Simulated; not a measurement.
# MoGe (triplet): B3LYP, wB97M-V, B2PLYP over vertical spin and charge gaps, def2-QZVPP

How well do these functionals follow the top wave-function level for MoGe (triplet) over vertical spin and charge gaps?

Method: def2-QZVPP, all electrons in the functionals, frozen cores in the correlation of double hybrids and RPA; program: unnamed code, Gaussian basis.

The runs, in order: B3LYP, wB97M-V, B2PLYP, at charge 0, triplet; charge 0, singlet; charge 0, quintet; charge 1, doublet; charge 1, quartet.

10 further runs of the same task are left out: 10 set aside as unsound or not needed. Runs told in other sessions of the task aren't counted.

## (1) What is computed

The geometry is a PBE0/def2-TZVP stationary point (not a proven minimum). No spin-orbit coupling is included. Elements past krypton take def2 core potentials. The filled d shell of Ge may be among the frozen orbitals whatever the setting's name suggests.

2 atoms, charge 0, spin multiplicity 3.

Atoms are counted from 1 here; the program's logs count them from 0.

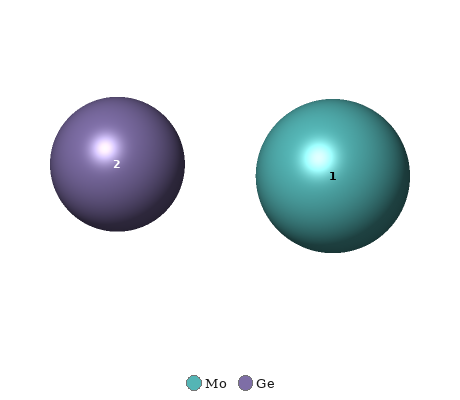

The geometry (molybdenum teal, germanium purple); atoms are numbered from 1 in the order of the file.

No dispersion term is added; wB97M-V holds VV10 nonlocal correlation. B3LYP takes the VWN-RPA correlation.

The geometry shown and the zero of energy belong to the point charge 0, triplet. The yardstick, RCCSD(T), and other wave-function levels (R restricted, U unrestricted, valence and pair active spaces) come from earlier runs.

## (2) B3LYP, charge 0, triplet

in.yaml reads:

```yaml
crystal:
  periodic: [false, false, false]
  atoms:
    - {symbol: Mo, position_ang: [0.000000, 0.000000, 0.000000]}
    - {symbol: Ge, position_ang: [0.000000, 0.000000, 2.316000]}
basis:
  gaussian: {orbitals: "def2-QZVPP.json"}
magnetization: {spin_polarized: true, initial_magnetization: 2}
hamiltonian: {xc: {name: B3LYP}}
```

Started as:

```sh
dft run in.yaml --threads 2 --pin off --events-out ev --progress --plain --max-ram 24576MiB --backend cuda --devices 0, --max-vram 18GiB
```

The program printed (excerpt; [...] marks lines left out):

```text
Functional definition: B3LYP
  name "B3LYP"
  cite "Stephens, Devlin, Chabalowski & Frisch, J. Phys. Chem. 98, 11623 (1994) doi:10.1021/j100096a001"
  cite "Becke, Phys. Rev. A 38, 3098 (1988) doi:10.1103/PhysRevA.38.3098"
  cite "Lee, Yang & Parr, Phys. Rev. B 37, 785 (1988) doi:10.1103/PhysRevB.37.785"
  cite "Vosko, Wilk & Nusair, Can. J. Phys. 58, 1200 (1980) doi:10.1139/p80-159"
[...]
955 factors; their error is unknown
[...]
mean field -58373.79385797 eV, -2145.1973571019 hartree, gradient 1.3e-5 eV, S^2 3.244855; 18 other end points of the search recorded, 0 dependent functions left out
reference -58373.79405152 eV, -2145.1973642148 hartree; 24, 22 occupied and 146, 148 virtual orbitals, 955 factors
Total energy: -58373.79405152 eV, -2145.1973642148 hartree
```

Wall time 14 s (1 × H100 (card shared with other runs) with 2 threads of AMD EPYC 7R13, shared host); peak host memory 0.85 GiB.

From the report: ⟨S²⟩ of the determinant 3.245 (pure triplet: 2.00). The determinant of B3LYP (⟨S²⟩ 3.24) is far from a pure spin state, so its energy mixes those of several spin states; that is harmless only where they are near-degenerate.

## (3) B3LYP, charge 0, singlet

in.yaml: that of step 2 with these lines changed.

```diff
@@ -7,3 +7,3 @@
   gaussian: {orbitals: "def2-QZVPP.json"}
-magnetization: {spin_polarized: true, initial_magnetization: 2}
+magnetization: {spin_polarized: true, initial_magnetization: 0}
 hamiltonian: {xc: {name: B3LYP}}
```

Launched as before.

The program printed (excerpt; [...] marks lines left out):

```text
Functional definition: B3LYP
  name "B3LYP"
  cite "Stephens, Devlin, Chabalowski & Frisch, J. Phys. Chem. 98, 11623 (1994) doi:10.1021/j100096a001"
  cite "Becke, Phys. Rev. A 38, 3098 (1988) doi:10.1103/PhysRevA.38.3098"
  cite "Lee, Yang & Parr, Phys. Rev. B 37, 785 (1988) doi:10.1103/PhysRevB.37.785"
  cite "Vosko, Wilk & Nusair, Can. J. Phys. 58, 1200 (1980) doi:10.1139/p80-159"
[...]
955 factors; their error is unknown
[...]
mean field -58373.33926002 eV, -2145.1806509351 hartree, gradient 2.9e-6 eV, S^2 1.469180; 21 other end points of the search recorded, 0 dependent functions left out
reference -58373.33944492 eV, -2145.1806577303 hartree; 23, 23 occupied and 147, 147 virtual orbitals, 955 factors
Total energy: -58373.33944492 eV, -2145.1806577303 hartree
```

Wall time 11 s (1 × H100 (card shared with other runs) with 2 threads of AMD EPYC 7R13, shared host); peak host memory 0.87 GiB.

From the report: ⟨S²⟩ of the determinant 1.469 (pure singlet: 0.00). The determinant of B3LYP (⟨S²⟩ 1.47) is far from a pure spin state, so its energy mixes those of several spin states; that is harmless only where they are near-degenerate.

From charge 0, triplet: +0.455 eV.

## (4) B3LYP, charge 0, quintet

in.yaml: that of step 3 with these lines changed.

```diff
@@ -7,3 +7,3 @@
   gaussian: {orbitals: "def2-QZVPP.json"}
-magnetization: {spin_polarized: true, initial_magnetization: 0}
+magnetization: {spin_polarized: true, initial_magnetization: 4}
 hamiltonian: {xc: {name: B3LYP}}
```

Same command.

The program printed (excerpt; [...] marks lines left out):

```text
Functional definition: B3LYP
  name "B3LYP"
  cite "Stephens, Devlin, Chabalowski & Frisch, J. Phys. Chem. 98, 11623 (1994) doi:10.1021/j100096a001"
  cite "Becke, Phys. Rev. A 38, 3098 (1988) doi:10.1103/PhysRevA.38.3098"
  cite "Lee, Yang & Parr, Phys. Rev. B 37, 785 (1988) doi:10.1103/PhysRevB.37.785"
  cite "Vosko, Wilk & Nusair, Can. J. Phys. 58, 1200 (1980) doi:10.1139/p80-159"
[...]
955 factors; their error is unknown
[...]
mean field -58374.13988623 eV, -2145.2100734060 hartree, gradient 9.8e-6 eV, S^2 6.298455; 9 other end points of the search recorded, 0 dependent functions left out
reference -58374.14007347 eV, -2145.2100802867 hartree; 25, 21 occupied and 145, 149 virtual orbitals, 955 factors
Total energy: -58374.14007347 eV, -2145.2100802867 hartree
```

It took 12 s on 1 × H100 (card shared with other runs) with 2 threads of AMD EPYC 7R13, shared host; peak host memory 0.85 GiB.

From the report: ⟨S²⟩ of the determinant 6.298 (pure quintet: 6.00).

From charge 0, triplet: -0.346 eV.

## (5) B3LYP, charge 1, doublet

in.yaml: that of step 4 with these lines changed.

```diff
@@ -7,3 +7,4 @@
   gaussian: {orbitals: "def2-QZVPP.json"}
-magnetization: {spin_polarized: true, initial_magnetization: 4}
+total_charge: 1
+magnetization: {spin_polarized: true, initial_magnetization: 1}
 hamiltonian: {xc: {name: B3LYP}}
```

The command is unchanged.

The program printed (excerpt; [...] marks lines left out):

```text
Functional definition: B3LYP
  name "B3LYP"
  cite "Stephens, Devlin, Chabalowski & Frisch, J. Phys. Chem. 98, 11623 (1994) doi:10.1021/j100096a001"
  cite "Becke, Phys. Rev. A 38, 3098 (1988) doi:10.1103/PhysRevA.38.3098"
  cite "Lee, Yang & Parr, Phys. Rev. B 37, 785 (1988) doi:10.1103/PhysRevB.37.785"
  cite "Vosko, Wilk & Nusair, Can. J. Phys. 58, 1200 (1980) doi:10.1139/p80-159"
[...]
955 factors; their error is unknown
[...]
mean field -58366.47579131 eV, -2144.9284231123 hartree, gradient 2.8e-6 eV, S^2 2.056390; 25 other end points of the search recorded, 0 dependent functions left out
reference -58366.47598255 eV, -2144.9284301404 hartree; 23, 22 occupied and 147, 148 virtual orbitals, 955 factors
Total energy: -58366.47598255 eV, -2144.9284301404 hartree
```

It took 33 s on 1 × H100 (card shared with other runs) with 2 threads of AMD EPYC 7R13, shared host; peak host memory 0.87 GiB.

From the report: ⟨S²⟩ of the determinant 2.056 (pure doublet: 0.75). The determinant of B3LYP (⟨S²⟩ 2.06) is far from a pure spin state, so its energy mixes those of several spin states; that is harmless only where they are near-degenerate.

From charge 0, triplet: +7.318 eV.

## (6) B3LYP, charge 1, quartet

in.yaml: that of step 5 with these lines changed.

```diff
@@ -8,3 +8,3 @@
 total_charge: 1
-magnetization: {spin_polarized: true, initial_magnetization: 1}
+magnetization: {spin_polarized: true, initial_magnetization: 3}
 hamiltonian: {xc: {name: B3LYP}}
```

The command is unchanged.

The program printed (excerpt; [...] marks lines left out):

```text
Functional definition: B3LYP
  name "B3LYP"
  cite "Stephens, Devlin, Chabalowski & Frisch, J. Phys. Chem. 98, 11623 (1994) doi:10.1021/j100096a001"
  cite "Becke, Phys. Rev. A 38, 3098 (1988) doi:10.1103/PhysRevA.38.3098"
  cite "Lee, Yang & Parr, Phys. Rev. B 37, 785 (1988) doi:10.1103/PhysRevB.37.785"
  cite "Vosko, Wilk & Nusair, Can. J. Phys. 58, 1200 (1980) doi:10.1139/p80-159"
[...]
955 factors; their error is unknown
[...]
mean field -58366.88992655 eV, -2144.9436423016 hartree, gradient 2.7e-6 eV, S^2 4.365523; 20 other end points of the search recorded, 0 dependent functions left out
reference -58366.89011815 eV, -2144.9436493429 hartree; 24, 21 occupied and 146, 149 virtual orbitals, 955 factors
Total energy: -58366.89011815 eV, -2144.9436493429 hartree
```

It took 32 s on 1 × H100 (card shared with other runs) with 2 threads of AMD EPYC 7R13, shared host; peak host memory 0.86 GiB.

From the report: ⟨S²⟩ of the determinant 4.366 (pure quartet: 3.75). The determinant of B3LYP (⟨S²⟩ 4.37) is far from a pure spin state, so its energy mixes those of several spin states; that is harmless only where they are near-degenerate.

From charge 0, triplet: +6.904 eV.

## (7) wB97M-V, charge 0, triplet

in.yaml reads:

```yaml
crystal:
  periodic: [false, false, false]
  atoms:
    - {symbol: Mo, position_ang: [0.000000, 0.000000, 0.000000]}
    - {symbol: Ge, position_ang: [0.000000, 0.000000, 2.316000]}
basis:
  gaussian: {orbitals: "def2-QZVPP.json"}
magnetization: {spin_polarized: true, initial_magnetization: 2}
hamiltonian: {xc: {name: wB97M-V}}
output: {orbitals: {seedname: orbitals}}
```

The command is unchanged.

The program printed (excerpt; [...] marks lines left out):

```text
Functional definition: wB97M-V
  name "wB97M-V"
  cite "Mardirossian & Head-Gordon, J. Chem. Phys. 144, 214110 (2016) doi:10.1063/1.4952647"
  cite "Becke, J. Chem. Phys. 107, 8554 (1997) doi:10.1063/1.475007"
  cite "Vydrov & Van Voorhis, J. Chem. Phys. 133, 244103 (2010) doi:10.1063/1.3521275"
  # Of w^i u^j: cxij and so on, Table III.
[...]
  gx(w, u) = 1 - cx + cx01*u + cx10*w
  gss(w, u) = css00 + css04*u^4 + css10*w + css20*w^2 + css43*w^4*u^3
  gos(w, u) = cos00 + cos10*w + (cos20 + cos21*u)*w^2 + (cos60 + cos61*u)*w^6
[...]
      + integral(e_c_pw_mod_opposite_spin*gos(b97_w_opposite, b97_u_opposite)) + vv10(b, c)
928 factors; their error is unknown
175 factors; integrals over basis functions are off by at most 5.8e-5 eV
[...]
mean field -58366.06344323 eV, -2144.9132695999 hartree, gradient 1.4e-5 eV, S^2 3.830754; 11 other end points of the search recorded, 0 dependent functions left out
reference -58366.06349020 eV, -2144.9132713260 hartree; 24, 22 occupied and 146, 148 virtual orbitals, 928 factors
Total energy: -58366.06349020 eV, -2144.9132713260 hartree
```

Run time: 21 s. Hardware: 1 × H100 (card shared with other runs) with 2 threads of AMD EPYC 7R13, shared host; peak host memory 0.99 GiB.

From the report: ⟨S²⟩ of the determinant 3.831 (pure triplet: 2.00). The determinant of wB97M-V (⟨S²⟩ 3.83) is far from a pure spin state, so its energy mixes those of several spin states; that is harmless only where they are near-degenerate.

## (8) wB97M-V, charge 0, singlet

in.yaml: that of step 7 with these lines changed.

```diff
@@ -7,3 +7,3 @@
   gaussian: {orbitals: "def2-QZVPP.json"}
-magnetization: {spin_polarized: true, initial_magnetization: 2}
+magnetization: {spin_polarized: true, initial_magnetization: 0}
 hamiltonian: {xc: {name: wB97M-V}}
```

The command is unchanged.

The program printed (excerpt; [...] marks lines left out):

```text
Functional definition: wB97M-V
  name "wB97M-V"
  cite "Mardirossian & Head-Gordon, J. Chem. Phys. 144, 214110 (2016) doi:10.1063/1.4952647"
  cite "Becke, J. Chem. Phys. 107, 8554 (1997) doi:10.1063/1.475007"
  cite "Vydrov & Van Voorhis, J. Chem. Phys. 133, 244103 (2010) doi:10.1063/1.3521275"
  # Of w^i u^j: cxij and so on, Table III.
[...]
  gx(w, u) = 1 - cx + cx01*u + cx10*w
  gss(w, u) = css00 + css04*u^4 + css10*w + css20*w^2 + css43*w^4*u^3
  gos(w, u) = cos00 + cos10*w + (cos20 + cos21*u)*w^2 + (cos60 + cos61*u)*w^6
[...]
      + integral(e_c_pw_mod_opposite_spin*gos(b97_w_opposite, b97_u_opposite)) + vv10(b, c)
928 factors; their error is unknown
175 factors; integrals over basis functions are off by at most 5.8e-5 eV
[...]
mean field -58365.11510654 eV, -2144.8784188696 hartree, gradient 8.7e-6 eV, S^2 1.488367; 12 other end points of the search recorded, 0 dependent functions left out
reference -58365.11514960 eV, -2144.8784204519 hartree; 23, 23 occupied and 147, 147 virtual orbitals, 928 factors
Total energy: -58365.11514960 eV, -2144.8784204519 hartree
```

Run time: 15 s. Hardware: 1 × H100 (card shared with other runs) with 2 threads of AMD EPYC 7R13, shared host; peak host memory 0.99 GiB.

From the report: ⟨S²⟩ of the determinant 1.488 (pure singlet: 0.00). The determinant of wB97M-V (⟨S²⟩ 1.49) is far from a pure spin state, so its energy mixes those of several spin states; that is harmless only where they are near-degenerate.

From charge 0, triplet: +0.948 eV.

## (9) wB97M-V, charge 0, quintet

in.yaml: that of step 8 with these lines changed.

```diff
@@ -7,3 +7,3 @@
   gaussian: {orbitals: "def2-QZVPP.json"}
-magnetization: {spin_polarized: true, initial_magnetization: 0}
+magnetization: {spin_polarized: true, initial_magnetization: 4}
 hamiltonian: {xc: {name: wB97M-V}}
```

Launched as before.

The program printed (excerpt; [...] marks lines left out):

```text
Functional definition: wB97M-V
  name "wB97M-V"
  cite "Mardirossian & Head-Gordon, J. Chem. Phys. 144, 214110 (2016) doi:10.1063/1.4952647"
  cite "Becke, J. Chem. Phys. 107, 8554 (1997) doi:10.1063/1.475007"
  cite "Vydrov & Van Voorhis, J. Chem. Phys. 133, 244103 (2010) doi:10.1063/1.3521275"
  # Of w^i u^j: cxij and so on, Table III.
[...]
  gx(w, u) = 1 - cx + cx01*u + cx10*w
  gss(w, u) = css00 + css04*u^4 + css10*w + css20*w^2 + css43*w^4*u^3
  gos(w, u) = cos00 + cos10*w + (cos20 + cos21*u)*w^2 + (cos60 + cos61*u)*w^6
[...]
      + integral(e_c_pw_mod_opposite_spin*gos(b97_w_opposite, b97_u_opposite)) + vv10(b, c)
928 factors; their error is unknown
175 factors; integrals over basis functions are off by at most 5.8e-5 eV
[...]
mean field -58366.28353647 eV, -2144.9213578774 hartree, gradient 6.1e-6 eV, S^2 6.498372; 6 other end points of the search recorded, 0 dependent functions left out
reference -58366.28357937 eV, -2144.9213594539 hartree; 25, 21 occupied and 145, 149 virtual orbitals, 928 factors
Total energy: -58366.28357937 eV, -2144.9213594539 hartree
```

Run time: 12 s. Hardware: 1 × H100 (card shared with other runs) with 2 threads of AMD EPYC 7R13, shared host; peak host memory 0.99 GiB.

From the report: ⟨S²⟩ of the determinant 6.498 (pure quintet: 6.00).

From charge 0, triplet: -0.220 eV.

## (10) wB97M-V, charge 1, doublet

in.yaml: that of step 9 with these lines changed.

```diff
@@ -7,3 +7,4 @@
   gaussian: {orbitals: "def2-QZVPP.json"}
-magnetization: {spin_polarized: true, initial_magnetization: 4}
+total_charge: 1
+magnetization: {spin_polarized: true, initial_magnetization: 1}
 hamiltonian: {xc: {name: wB97M-V}}
```

Launched as before.

The program printed (excerpt; [...] marks lines left out):

```text
Functional definition: wB97M-V
  name "wB97M-V"
  cite "Mardirossian & Head-Gordon, J. Chem. Phys. 144, 214110 (2016) doi:10.1063/1.4952647"
  cite "Becke, J. Chem. Phys. 107, 8554 (1997) doi:10.1063/1.475007"
  cite "Vydrov & Van Voorhis, J. Chem. Phys. 133, 244103 (2010) doi:10.1063/1.3521275"
  # Of w^i u^j: cxij and so on, Table III.
[...]
  gx(w, u) = 1 - cx + cx01*u + cx10*w
  gss(w, u) = css00 + css04*u^4 + css10*w + css20*w^2 + css43*w^4*u^3
  gos(w, u) = cos00 + cos10*w + (cos20 + cos21*u)*w^2 + (cos60 + cos61*u)*w^6
[...]
      + integral(e_c_pw_mod_opposite_spin*gos(b97_w_opposite, b97_u_opposite)) + vv10(b, c)
928 factors; their error is unknown
175 factors; integrals over basis functions are off by at most 5.8e-5 eV
[...]
mean field -58358.74221640 eV, -2144.6442194765 hartree, gradient 7.0e-6 eV, S^2 2.273087; 17 other end points of the search recorded, 0 dependent functions left out
reference -58358.74225635 eV, -2144.6442209445 hartree; 23, 22 occupied and 147, 148 virtual orbitals, 928 factors
Total energy: -58358.74225635 eV, -2144.6442209445 hartree
```

It took 85 s on 1 × H100 (card shared with other runs) with 2 threads of AMD EPYC 7R13, shared host; peak host memory 1 GiB.

From the report: ⟨S²⟩ of the determinant 2.273 (pure doublet: 0.75). The determinant of wB97M-V (⟨S²⟩ 2.27) is far from a pure spin state, so its energy mixes those of several spin states; that is harmless only where they are near-degenerate.

From charge 0, triplet: +7.321 eV.

## (11) wB97M-V, charge 1, quartet

in.yaml: that of step 10 with these lines changed.

```diff
@@ -8,3 +8,3 @@
 total_charge: 1
-magnetization: {spin_polarized: true, initial_magnetization: 1}
+magnetization: {spin_polarized: true, initial_magnetization: 3}
 hamiltonian: {xc: {name: wB97M-V}}
```

Same command.

The program printed (excerpt; [...] marks lines left out):

```text
Functional definition: wB97M-V
  name "wB97M-V"
  cite "Mardirossian & Head-Gordon, J. Chem. Phys. 144, 214110 (2016) doi:10.1063/1.4952647"
  cite "Becke, J. Chem. Phys. 107, 8554 (1997) doi:10.1063/1.475007"
  cite "Vydrov & Van Voorhis, J. Chem. Phys. 133, 244103 (2010) doi:10.1063/1.3521275"
  # Of w^i u^j: cxij and so on, Table III.
[...]
  gx(w, u) = 1 - cx + cx01*u + cx10*w
  gss(w, u) = css00 + css04*u^4 + css10*w + css20*w^2 + css43*w^4*u^3
  gos(w, u) = cos00 + cos10*w + (cos20 + cos21*u)*w^2 + (cos60 + cos61*u)*w^6
[...]
      + integral(e_c_pw_mod_opposite_spin*gos(b97_w_opposite, b97_u_opposite)) + vv10(b, c)
928 factors; their error is unknown
175 factors; integrals over basis functions are off by at most 5.8e-5 eV
[...]
mean field -58359.33912722 eV, -2144.6661555447 hartree, gradient 2.8e-6 eV, S^2 4.765826; 14 other end points of the search recorded, 0 dependent functions left out
reference -58359.33916884 eV, -2144.6661570741 hartree; 24, 21 occupied and 146, 149 virtual orbitals, 928 factors
Total energy: -58359.33916884 eV, -2144.6661570741 hartree
```

Run time: 22 s. Hardware: 1 × H100 (card shared with other runs) with 2 threads of AMD EPYC 7R13, shared host; peak host memory 0.99 GiB.

From the report: ⟨S²⟩ of the determinant 4.766 (pure quartet: 3.75). The determinant of wB97M-V (⟨S²⟩ 4.77) is far from a pure spin state, so its energy mixes those of several spin states; that is harmless only where they are near-degenerate.

From charge 0, triplet: +6.724 eV.

## (12) B2PLYP, charge 0, triplet

in.yaml reads:

```yaml
crystal:
  periodic: [false, false, false]
  atoms:
    - {symbol: Mo, position_ang: [0.000000, 0.000000, 0.000000]}
    - {symbol: Ge, position_ang: [0.000000, 0.000000, 2.316000]}
basis:
  gaussian: {orbitals: "def2-QZVPP.json"}
magnetization: {spin_polarized: true, initial_magnetization: 2}
hamiltonian: {xc: {name: B2PLYP}}
correlation: {electrons: outside_noble_gas}
```

Launched as before.

The program printed (excerpt; [...] marks lines left out):

```text
Functional definition: B2PLYP
  name "B2PLYP"
  cite "Grimme, J. Chem. Phys. 124, 034108 (2006) doi:10.1063/1.2148954"
  cite "Becke, Phys. Rev. A 38, 3098 (1988) doi:10.1103/PhysRevA.38.3098"
  cite "Lee, Yang & Parr, Phys. Rev. B 37, 785 (1988) doi:10.1103/PhysRevB.37.785"
[...]
1155 factors; integrals over basis functions are off by at most 8.3e-4 eV
[...]
mean field -58353.69643359 eV, -2144.4587903783 hartree, gradient 2.7e-6 eV, S^2 4.093212; 12 other end points of the search recorded, 0 dependent functions left out
18 core orbitals not correlated: weight in the atoms' cores, before any rotation towards them, 0.999 or more for the frozen orbitals, at most 0.001 for the correlated occupied ones
reference -58353.69655497 eV, -2144.4587948389 hartree; 6, 4 occupied and 146, 148 virtual orbitals, 1155 factors
second order -7.45281305 eV of doubles, -0.00000000 eV of singles
Total energy: -58355.70881449 eV, -2144.5327440125 hartree
```

It took 8.5 s on 1 × H100 (card shared with other runs) with 2 threads of AMD EPYC 7R13, shared host; peak host memory 0.92 GiB.

From the report: ⟨S²⟩ of the determinant 4.093 (pure triplet: 2.00). The determinant of B2PLYP (⟨S²⟩ 4.09) is far from a pure spin state, so its energy mixes those of several spin states; that is harmless only where they are near-degenerate.

## (13) B2PLYP, charge 0, singlet

in.yaml: that of step 12 with these lines changed.

```diff
@@ -7,3 +7,3 @@
   gaussian: {orbitals: "def2-QZVPP.json"}
-magnetization: {spin_polarized: true, initial_magnetization: 2}
+magnetization: {spin_polarized: true, initial_magnetization: 0}
 hamiltonian: {xc: {name: B2PLYP}}
```

The command is unchanged.

The program printed (excerpt; [...] marks lines left out):

```text
Functional definition: B2PLYP
  name "B2PLYP"
  cite "Grimme, J. Chem. Phys. 124, 034108 (2006) doi:10.1063/1.2148954"
  cite "Becke, Phys. Rev. A 38, 3098 (1988) doi:10.1103/PhysRevA.38.3098"
  cite "Lee, Yang & Parr, Phys. Rev. B 37, 785 (1988) doi:10.1103/PhysRevB.37.785"
[...]
1155 factors; integrals over basis functions are off by at most 8.3e-4 eV
[...]
mean field -58352.79064264 eV, -2144.4255031748 hartree, gradient 2.8e-6 eV, S^2 3.005678; 22 other end points of the search recorded, 0 dependent functions left out
18 core orbitals not correlated: weight in the atoms' cores, before any rotation towards them, 0.999 or more for the frozen orbitals, at most 0.001 for the correlated occupied ones
reference -58352.79075935 eV, -2144.4255074639 hartree; 5, 5 occupied and 147, 147 virtual orbitals, 1155 factors
second order -8.10403856 eV of doubles, -0.00000000 eV of singles
Total energy: -58354.97884976 eV, -2144.5059183034 hartree
```

Run time: 31 s. Hardware: 1 × H100 (card shared with other runs) with 2 threads of AMD EPYC 7R13, shared host; peak host memory 0.93 GiB.

From the report: ⟨S²⟩ of the determinant 3.006 (pure singlet: 0.00). The determinant of B2PLYP (⟨S²⟩ 3.01) is far from a pure spin state, so its energy mixes those of several spin states; that is harmless only where they are near-degenerate.

From charge 0, triplet: +0.730 eV.

(Continued in part 2 of 2.)
